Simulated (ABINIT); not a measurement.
Positron calculation, with input and output: Ge (part 1 of 2)

The run: positron calculation of Ge (2 atoms in the cell). Method and program: Kohn-Sham DFT of a periodic cell, PBE, JTH PAW PBE v2.0, no spin polarisation (ABINIT 10.8.3).

The structure derives from an entry of the Crystallography Open Database.

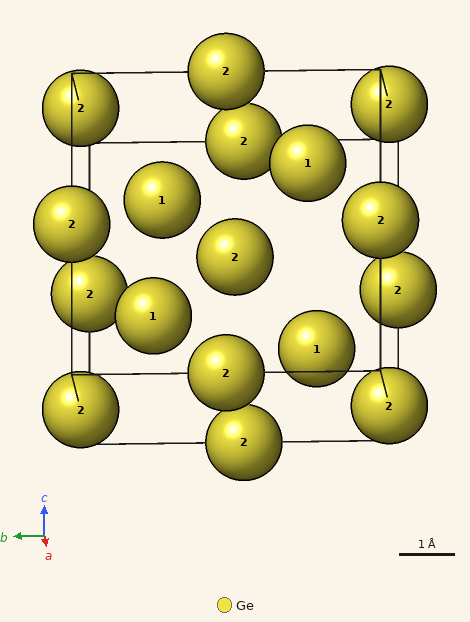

**Figure 1.** The structure (spheres-only view of the cell 4 times as large as that of the calculation, set on its symmetry axes, seen at an oblique angle; atoms are numbered from 1 in the order of the input).

**Input**
```
# Datasets
ndtset 2

# Pseudopotentials
pp_dirpath "./"
pseudos "Ge.GGA_PBE-JTH.xml"

# Structure
acell 7.5601949712 7.5601949712 7.5601949712
rprim
     0.0000000000     0.7071067812     0.7071067812
     0.7071067812     0.0000000000     0.7071067812
     0.7071067812     0.7071067812     0.0000000000
ntypat 1
znucl 32
natom 2
typat 1 1
xred
            3/4            3/4            3/4
            1/2            1/2            1/2

# Plane-wave basis
ecut 435.382180 eV
pawecutdg 32.0

# Exchange and correlation
ixc 11

# SCF cycle
nstep 80

# Output
iomode 3
prteig 0
prtebands 0
prtwf 0

# Dataset 1: electrons
kptopt1 1
ngkpt1 6 6 6
nshiftk1 1
shiftk1 0.0 0.0 0.0
nband1 18
occopt1 3
tsmear1 0.05 eV
tolvrs1 1.0e-10
prtden1 1

# Dataset 2: positron in the electrons' density
positron2 1
ixcpositron2 11
getden2 1
kptopt2 0
nkpt2 1
kpt2 0.0 0.0 0.0
nband2 1
occopt2 2
occ2 1.0
posocc2 1.0
toldfe2 1.0e-9
optforces2 0
optstress2 0
prtden2 0
```

Launch command:
```bash
abinit run.abi > log 2>&1
```

**Log**
```
.Version 10.8.3 of ABINIT
 DATASET    1 : space group Fd -3 m (#227); Bravais cF (face-center cubic)
================================================================================
 Values of the parameters that define the memory need for DATASET  1.
     intxc =       0    ionmov =       0      iscf =      17    lmnmax =      18
     lnmax =       6     mgfft =      30  mpssoang =       3    mqgrid =    3001
     natom =       2  nloc_mem =       2    nspden =       1   nspinor =       1
    nsppol =       1      nsym =      48    n1xccc =       1    ntypat =       1
    occopt =       3   xclevel =       2
       mpw =         938          nfft =       27000          nkpt =          16
 PAW method is used; the additional fine FFT grid is defined by:
   mgfftf=        40    nfftf =     64000
================================================================================
================================================================================

 DATASET    2 : space group Fd -3 m (#227); Bravais cF (face-center cubic)
================================================================================
 Values of the parameters that define the memory need for DATASET  2.
     intxc =       0    ionmov =       0      iscf =      17    lmnmax =      18
     lnmax =       6     mgfft =      30  mpssoang =       3    mqgrid =    3001
     natom =       2  nloc_mem =       2    nspden =       1   nspinor =       1
    nsppol =       1      nsym =      48    n1xccc =       1    ntypat =       1
    occopt =       2   xclevel =       2
       mpw =         471          nfft =       27000          nkpt =           1
 PAW method is used; the additional fine FFT grid is defined by:
   mgfftf=        40    nfftf =     64000
================================================================================
================================================================================

--------------------------------------------------------------------------------
------------- Echo of variables that govern the present computation ------------
--------------------------------------------------------------------------------
 -outvars: echo values of preprocessed input variables --------
            acell      7.5601949712E+00  7.5601949712E+00  7.5601949712E+00 Bohr
              amu      7.26100000E+01
             ecut      1.60000000E+01 Hartree
           getden1          0
           getden2          1
              ixc          11
      ixcpositron1          1
      ixcpositron2         11
           jdtset        1    2
           kptopt1          1
           kptopt2          0
         kptrlatt        6    0    0      0    6    0      0    0    6
          kptrlen1     4.53611698E+01
          kptrlen2     3.00000000E+01
            natom           2
            nband1         18
            nband2          1
           ndtset           2
            ngfft          30      30      30
          ngfftdg          40      40      40
             nkpt1         16
             nkpt2          1
            nstep          80
             nsym          48
           ntypat           1
           occopt1          3
           occopt2          2
        optforces1          2
        optforces2          0
        optstress1          1
        optstress2          0
        pawecutdg      3.20000000E+01 Hartree
         positron1          0
         positron2          1
           prtden1          1
           prtden2          0
        prtebands           0
           prteig           0
            prtwf           0
            rprim      0.0000000000E+00  7.0710678120E-01  7.0710678120E-01
                       7.0710678120E-01  0.0000000000E+00  7.0710678120E-01
                       7.0710678120E-01  7.0710678120E-01  0.0000000000E+00
           shiftk1     0.00000000E+00  0.00000000E+00  0.00000000E+00
           shiftk2     5.00000000E-01  5.00000000E-01  5.00000000E-01
          spgroup         227
           toldfe1     0.00000000E+00 Hartree
           toldfe2     1.00000000E-09 Hartree
           tolvrs1     1.00000000E-10
           tolvrs2     0.00000000E+00
           tsmear1     1.83746611E-03 Hartree
           tsmear2     1.00000000E-02 Hartree
            typat      1  1
           useylm           1
           xangst      4.2433649972E+00  4.2433649972E+00  4.2433649972E+00
                       2.8289099981E+00  2.8289099981E+00  2.8289099981E+00
            xcart      8.0187976970E+00  8.0187976970E+00  8.0187976970E+00
                       5.3458651313E+00  5.3458651313E+00  5.3458651313E+00
             xred      7.5000000000E-01  7.5000000000E-01  7.5000000000E-01
                       5.0000000000E-01  5.0000000000E-01  5.0000000000E-01
            znucl       32.00000

================================================================================

 chkinp: Checking input parameters for consistency, jdtset=   1.

 chkinp: Checking input parameters for consistency, jdtset=   2.

================================================================================
== DATASET  1 ==================================================================

--- !DatasetInfo
iteration_state: {dtset: 1, }
dimensions: {natom: 2, nkpt: 16, mband: 18, nsppol: 1, nspinor: 1, nspden: 1, mpw: 938, }
cutoff_energies: {ecut:  16.0, pawecutdg:  32.0, }
electrons: {nelect:   2.80000000E+01, charge:   0.00000000E+00, occopt:   3.00000000E+00, tsmear:   1.83746611E-03, }
meta: {optdriver: 0, ionmov: 0, optcell: 0, iscf: 17, paral_kgb: 0, }
...

 Exchange-correlation functional for the present dataset will be:
  GGA: Perdew-Burke-Ernzerhof functional - ixc=11
  J.P.Perdew, K.Burke, M.Ernzerhof, PRL 77, 3865 (1996)

 Real(R)+Recip(G) space primitive vectors, cartesian coordinates (Bohr,Bohr^-1):
 R(1)=  0.0000000  5.3458651  5.3458651  G(1)= -0.0935302  0.0935302  0.0935302
 R(2)=  5.3458651  0.0000000  5.3458651  G(2)=  0.0935302 -0.0935302  0.0935302
 R(3)=  5.3458651  5.3458651  0.0000000  G(3)=  0.0935302  0.0935302 -0.0935302
 Unit cell volume ucvol=  3.0555120E+02 bohr^3
 Angles (23,13,12)=  6.00000000E+01  6.00000000E+01  6.00000000E+01 degrees

 Coarse grid specifications (used for wave-functions):

 getcut: wavevector=  0.0000  0.0000  0.0000  ngfft=  30  30  30
         ecut(hartree)=     16.000   => boxcut(ratio)=   2.20620

 getcut : COMMENT -
  Note that boxcut > 2.2 ; recall that boxcut=Gcut(box)/Gcut(sphere) = 2
  is sufficient for exact treatment of convolution.
  Such a large boxcut is a waste : you could raise ecut
  e.g. ecut=   19.469299 Hartrees makes boxcut=2

 Fine grid specifications (used for densities):

 getcut: wavevector=  0.0000  0.0000  0.0000  ngfft=  40  40  40
         ecut(hartree)=     32.000   => boxcut(ratio)=   2.07772

--- Pseudopotential description ------------------------------------------------
- pspini: atom type   1  psp file is ./Ge.GGA_PBE-JTH.xml
 Pseudopotential format is: paw10
 basis_size (lnmax)=  6 (lmn_size= 18), orbitals=   0   0   1   1   2   2
 Spheres core radius: rc_sph= 2.30476891
 Shapefunction is SIN type: shapef(r)=[sin(pi*r/rshp)/(pi*r/rshp)]**2
 Radius for shape functions =  1.99988291
 Compensation charge density is not taken into account in XC energy/potential

   1.13473484E+03                                ecore*ucvol(ha*bohr**3)
--------------------------------------------------------------------------------

================================================================================

--- !BeginCycle
iteration_state: {dtset: 1, }
solver: {iscf: 17, nstep: 80, nline: 4, wfoptalg: 10, }
tolerances: {tolvrs: 1.00E-10, }
...

     iter   Etot(hartree)      deltaE(h)  residm     nres2
 ETOT  1  -190.26377439704    -1.903E+02 4.763E+00 1.290E+00
 ETOT  2  -191.15902774874    -8.953E-01 2.367E-01 8.912E-01
 ETOT  3  -191.15506931691     3.958E-03 9.991E-02 2.260E-01
 ETOT  4  -191.15412310244     9.462E-04 2.541E-02 2.950E-02
 ETOT  5  -191.15393078241     1.923E-04 1.417E-03 4.089E-03
 ETOT  6  -191.15400752165    -7.674E-05 6.927E-03 2.827E-04
 ETOT  7  -191.15400699387     5.278E-07 2.595E-04 7.429E-05
 ETOT  8  -191.15400643995     5.539E-07 5.264E-04 3.015E-06
 ETOT  9  -191.15400650444    -6.449E-08 2.287E-05 1.937E-07
 ETOT 10  -191.15400650435     8.907E-11 6.343E-05 2.835E-08
 ETOT 11  -191.15400650443    -7.742E-11 4.452E-06 4.779E-10
 ETOT 12  -191.15400650444    -1.191E-11 1.159E-05 3.361E-10
 ETOT 13  -191.15400650444     7.390E-13 8.201E-07 5.129E-11

 At SCF step   13       nres2   =  5.13E-11 < tolvrs=  1.00E-10 =>converged.

 Cartesian components of stress tensor (hartree/bohr^3)
  sigma(1 1)= -1.23251855E-04  sigma(3 2)=  0.00000000E+00
  sigma(2 2)= -1.23251855E-04  sigma(3 1)=  0.00000000E+00
  sigma(3 3)= -1.23251855E-04  sigma(2 1)=  0.00000000E+00

--- !ResultsGS
iteration_state: {dtset: 1, }
comment   : Summary of ground state results
lattice_vectors:
- [  0.0000000,   5.3458651,   5.3458651, ]
- [  5.3458651,   0.0000000,   5.3458651, ]
- [  5.3458651,   5.3458651,   0.0000000, ]
lattice_lengths: [   7.56019,    7.56019,    7.56019, ]
lattice_angles: [ 60.000,  60.000,  60.000, ] # degrees, (23, 13, 12)
lattice_volume:   3.0555120E+02
convergence: {deltae:  7.390E-13, res2:  5.129E-11, residm:  8.201E-07, diffor: null, }
etotal    :  -1.91154007E+02
entropy   :   0.00000000E+00
fermie    :   2.58083242E-01
cartesian_stress_tensor: # hartree/bohr^3
- [ -1.23251855E-04,   0.00000000E+00,   0.00000000E+00, ]
- [  0.00000000E+00,  -1.23251855E-04,   0.00000000E+00, ]
- [  0.00000000E+00,   0.00000000E+00,  -1.23251855E-04, ]
pressure_GPa:   3.6262E+00
xred      :
- [  7.5000E-01,   7.5000E-01,   7.5000E-01, Ge]
- [  5.0000E-01,   5.0000E-01,   5.0000E-01, Ge]
cartesian_forces: # hartree/bohr
- [ -0.00000000E+00,  -0.00000000E+00,  -0.00000000E+00, ]
- [ -0.00000000E+00,  -0.00000000E+00,  -0.00000000E+00, ]
force_length_stats: {min:   0.00000000E+00, max:   0.00000000E+00, mean:   0.00000000E+00, }
...

 Integrated electronic density in atomic spheres:
 ------------------------------------------------
 Atom  Sphere_radius  Integrated_density
    1        2.30477         12.39660581
    2        2.30477         12.39660581

================================================================================

 ----iterations are completed or convergence reached----

 Mean square residual over all n,k,spin=   69.727E-10; max=  82.011E-08
 reduced coordinates (array xred) for    2 atoms
       0.750000000000      0.750000000000      0.750000000000
       0.500000000000      0.500000000000      0.500000000000
 rms dE/dt=  0.0000E+00; max dE/dt=  0.0000E+00; dE/dt below (all hartree)
    1       0.000000000000      0.000000000000      0.000000000000
    2       0.000000000000      0.000000000000      0.000000000000

 cartesian coordinates (angstrom) at end:
    1      4.24336499721219     4.24336499721219     4.24336499721219
    2      2.82890999814146     2.82890999814146     2.82890999814146

 cartesian forces (hartree/bohr) at end:
    1     -0.00000000000000    -0.00000000000000    -0.00000000000000
    2     -0.00000000000000    -0.00000000000000    -0.00000000000000
 frms,max,avg= 0.0000000E+00 0.0000000E+00   0.000E+00  0.000E+00  0.000E+00 h/b
```
